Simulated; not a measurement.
Single-point calculation, with input and output: Rb3Tl

System: Rb3Tl (Fm-3m, 4 atoms in the cell).
Method: DFT PBEsol, scalar-relativistic, plane waves, PAW, no spin polarisation.

The structure derives from a Materials Project entry.

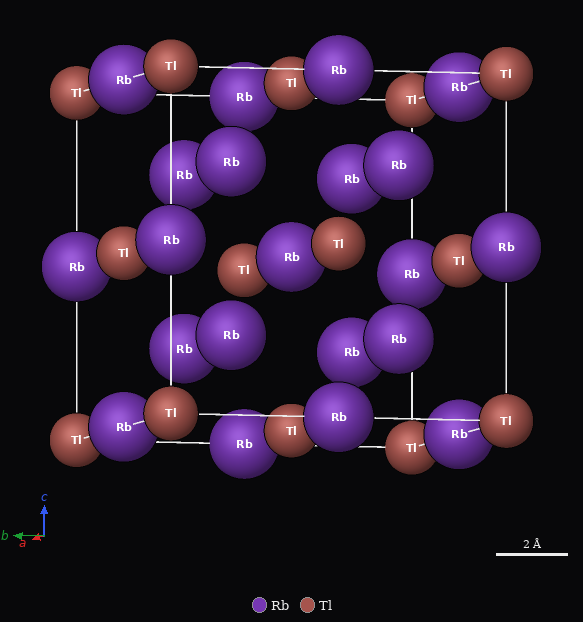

Figure 1. The structure (spheres-only view of the cell 4 times as large as that of the calculation, set on its symmetry axes, seen at an oblique angle).

Input file:
```yaml
crystal:
  lattice:
    - [0.0, 4.912318, 4.912318]
    - [4.912318, 0.0, 4.912318]
    - [4.912318, 4.912318, 0.0]
  atoms:
    - { symbol: Rb, position: [0.25, 0.25, 0.25] }
    - { symbol: Rb, position: [0.75, 0.75, 0.75] }
    - { symbol: Rb, position: [0.5, 0.5, 0.5] }
    - { symbol: Tl, position: [0.0, 0.0, 0.0] }
basis:
  ecutwfc: 420
  fft_grid_basis: typed
kpoints:
  mp_grid: { grid: [6, 6, 6] }
hamiltonian:
  xc: pbesol
scf:
  occupations: { method: gaussian, width: 0.05 }
output:
  forces: true
  stress: true
  eigenvalues: true
  bader: true
  write_density: true
  volumetric_format: npy
```

Command:
```bash
dft run input.yaml --threads 1 --pin off --max-ram 2560MiB --backend cpu --events-out ev --progress --plain --runs-dir out
```

The program's output:
```
Engine: dft, aarch64-unknown-linux-gnu
Pseudopotentials: kind: paw
Pseudopotential: Rb, paw, valence charge 9, recommended cutoff 420 eV (normal), Rb.paw
Pseudopotential: Tl, paw, valence charge 13, recommended cutoff 420 eV (normal), Tl.paw
Functional definition: PBEsol
  exchange = pbesol_x
  correlation = pbesol_c
Crystal: 4 atoms, lattice volume = 237.077 Å³
Basis set: ecut = 420 eV, 4645 PW (Γ), exchange–correlation on 96×96×96 points (8 copies of the dense FFT grid, shifted against one another)
Bands: 24, of which v1, the nominal top of the filled ones, is band 20 counted from 1 (19 counted from 0)
Symmetry: 48 space group operations
Space group: Fm-3m (ITA 225), of the structure as read, at distance tolerance 6.2e-5 Å
k-points: 16 of 216
Non-local potential: Rb, projectors of the file, l = 0: 3, l = 1: 2, l = 2: 2
Non-local potential: Tl, projectors of the file, l = 0: 2, l = 1: 2, l = 2: 2, l = 3: 1
PAW form: soft (Blöchl's): semilocal exchange-correlation on the pseudo side does not see the compensation charge
PAW frozen core: Rb, regenerated for the run's functional, and the local potential with it (the file was generated under x = pbe(κ = 0.804, μ = 0.2195149727645171), c = pbe(β = 0.06672455060314922))
PAW frozen core: Tl, regenerated for the run's functional, and the local potential with it (the file was generated under x = pbe(κ = 0.804, μ = 0.2195149727645171), c = pbe(β = 0.06672455060314922))
PAW one-centre angular grid: Rb, 110 points (default); XC on 64 Gauss nodes
PAW one-centre angular grid: Tl, 590 points (default); XC on 64 Gauss nodes
Initial density: superposition of atomic densities (neutral atoms: chi_scale 0, normalization atom), corrected by the library's trained network
Initial wavefunctions: pseudopotential atomic-orbital guess
Functional: x = pbesol(κ = 0.804, μ = 0.12345679012345678), c = pbesol(β = 0.046)
SCF iter   1: F=—  HF=-20946.311038 eV  |F-HF|=—  |Δ(HF+E_count)|=         —  Δρ=1.49e-3  dr2=6.95e-3  ethr=1.77e-3  ⟨swp⟩=6.8  Hψ=1781  notcnv=0
preconditioner: auto → Resta (q_TF=auto, 2.028 Å⁻¹)  ε∞=2.4  [insulator: Δε(μ)=0.070 eV  Ē_g=11.705 eV  σ=0.050 eV  W_gap=0.51  n_scr=26 (ndim 8)  ℏωp=14.1 eV  f_vac=0.000  D(μ)=7.18/eV (n_scr^D=58)  ε∞_Penn≈2.4]
SCF iter   2: F=—  HF=-20946.310403 eV  |F-HF|=—  |Δ(HF+E_count)|=   6.35e-4  Δρ=7.38e-4  dr2=2.40e-3  ethr=1.74e-5  ⟨swp⟩=2.1  Hψ=778  notcnv=0
SCF iter   3: F=—  HF=-20946.310851 eV  |F-HF|=—  |Δ(HF+E_count)|=   4.48e-4  Δρ=1.95e-4  dr2=1.20e-4  ethr=6.01e-6  ⟨swp⟩=2.0  Hψ=423  notcnv=0
SCF iter   4: F=—  HF=-20946.310836 eV  |F-HF|=—  |Δ(HF+E_count)|=   1.47e-5  Δρ=9.09e-5  dr2=1.87e-5  ethr=3.00e-7  ⟨swp⟩=2.4  Hψ=515  notcnv=0
SCF iter   5: F=—  HF=-20946.310753 eV  |F-HF|=—  |Δ(HF+E_count)|=   8.37e-5  Δρ=1.47e-5  dr2=7.23e-7  ethr=4.67e-8  ⟨swp⟩=3.0  Hψ=664  notcnv=0
SCF iter   6: F=-20946.310753 eV  HF=-20946.310753 eV  |F-HF|=1.81e-8  |Δ(HF+E_count)|=   6.88e-8  Δρ=4.52e-6  dr2=5.50e-8  ethr=2.50e-10  ⟨swp⟩=7.4  Hψ=1848  notcnv=0
SCF 1 converged in 6 iterations: F = -20946.310753 eV  dr2 = 5.50e-8
  greatest PAW one-centre occupation: 0.975 electrons in one spin orbital (limit 2), on the Rb atom at site 1 (counted from 0), in its partial waves of l = 0
SCF converged after 6 iterations
Free energy (F): -20946.310753 eV
Harris-Foulkes:  -20946.310753 eV  (|F-HF|=1.81e-8)
Internal energy: -20946.301687 eV  (E = F + TS)
E sigma→0 (E₀):  -20946.306220 eV
Entropy (-TS):   -0.009065 eV (-2.266 meV/atom)
Fermi energy:    3.788038 eV
--- Per-component energies (eV) ---
  E_band       = -379.091191
  E_kinetic    = 906.298999
  E_local      = -3191.595955  (includes V_loc(G=0)·N_el)
  E_nonlocal   = 844.572024
  E_hartree    = 997.441070
  E_xc         = -612.053160
  E_vxc        = -545.070349  (∫ρ·V_xc dr)
  E_paw        = -17725.388688  (= ΣΔE_a)
  E_vpaw       = -388.179946  (= ΣTr[D̂ρ^β])
  E_aug_tail   = 0.000030  (compensation charges beyond the density's cutoff)
  E_ewald      = -2165.985286
  E_core_change = 0.409277  (= ΣΔE_core)
  E_smearing   = -0.009065  (= −TS)
  E_closure    = -0.000000  (closes the sum)
  Σ components = -20946.310753   (vs F -20946.310753, Δ=0.00e0)
--- Forces (eV/Å), atoms counted from 1 ---
  atom   1  Rb     0.00000000     0.00000000    -0.00000000
  atom   2  Rb     0.00000000     0.00000000    -0.00000000
  atom   3  Rb    -0.00000000     0.00000000     0.00000000
  atom   4  Tl    -0.00000000     0.00000000    -0.00000000
  max |Σ_I F_I| component: 4.63e-17 eV/Å
--- Stress (GPa, compression-positive) ---
       -0.301389      -0.000000      -0.000000
       -0.000000      -0.301389      -0.000000
        0.000000       0.000000      -0.301389
  P = ⅓ Tr σ = -0.3014 GPa (-3.014 kbar)
--- Band table (eV; the first three rows and the last of 16) ---
  k-point 0: bands = ["-25.1032", "-24.6598", "-24.6546", "-9.2242", "-9.2242", "-9.2242", "-8.8055", "-8.8055", "-8.8055", "-8.7256", "-8.7256", "-8.7256", "-7.7587", "-7.7587", "-7.7578", "-7.7578", "-7.7578", "-2.3691", "3.0977", "3.9697", "3.9697", "3.9697", "5.4265", "5.4265"]
  k-point 1: bands = ["-25.1030", "-24.6595", "-24.6550", "-9.2268", "-9.2268", "-9.2256", "-8.7991", "-8.7991", "-8.7922", "-8.7390", "-8.7293", "-8.7293", "-7.7595", "-7.7587", "-7.7587", "-7.7580", "-7.7580", "-2.3365", "2.8025", "3.9355", "3.9355", "4.4191", "5.5397", "5.5397"]
  k-point 2: bands = ["-25.1028", "-24.6587", "-24.6560", "-9.2318", "-9.2318", "-9.2270", "-8.7839", "-8.7839", "-8.7702", "-8.7623", "-8.7394", "-8.7394", "-7.7631", "-7.7595", "-7.7595", "-7.7576", "-7.7576", "-2.2719", "2.5282", "3.8787", "3.8787", "4.6682", "5.7560", "5.7560"]
  k-point 15: bands = ["-25.1025", "-24.6580", "-24.6570", "-9.2472", "-9.2371", "-9.2191", "-8.8164", "-8.7725", "-8.7608", "-8.7470", "-8.7374", "-8.7319", "-7.7645", "-7.7621", "-7.7609", "-7.7581", "-7.7579", "-2.2146", "2.8687", "3.3741", "3.5211", "4.5991", "5.3034", "6.2110"]
--- Bader charges: 4 sites ---
  site symbol  charge [e]  shift [e]
     0     Rb      0.4326     0.0000
     1     Rb      0.4326     0.0000
     2     Rb      0.4307     0.0000
     3     Tl     -1.2959     0.0000
  estimated error of the sums over rays = 3.5e-4 e
```

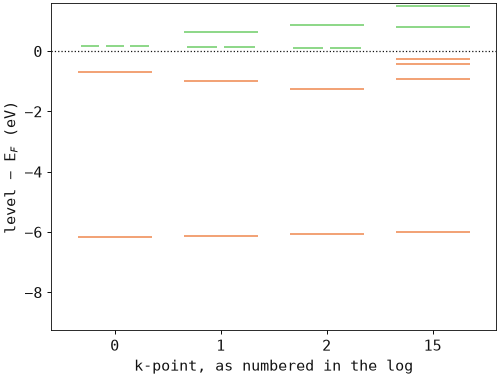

Figure 2. Kohn–Sham levels near the Fermi level (dotted) at the few k-points that the log prints; levels within 0.02 eV of each other stand side by side. The system is metallic on the full mesh.

Summary:

```json
{"quantity": "outcome", "value": "converged"}
{"quantity": "space group (tolerance 0.01 Å)", "value": "Fm-3m (225)"}
{"quantity": "electrons treated", "value": "40"}
{"quantity": "free energy", "value": "−20946.3108 eV"}
{"quantity": "Fermi energy", "value": "3.788 eV"}
{"quantity": "gap on the k-point mesh", "value": "none (metallic)"}
{"quantity": "pressure", "value": "−0.30 GPa"}
{"quantity": "largest force (length of the vector)", "value": "under 0.001 eV/Å"}
{"quantity": "hardware", "value": "1 thread of Arm Neoverse V2, 24 GiB of memory available, shared host"}
{"quantity": "wall time", "value": "17 s"}
{"quantity": "peak memory", "value": "0.43 GiB"}
```

Notes:

Spin–orbit coupling is left out, which matters for Tl.
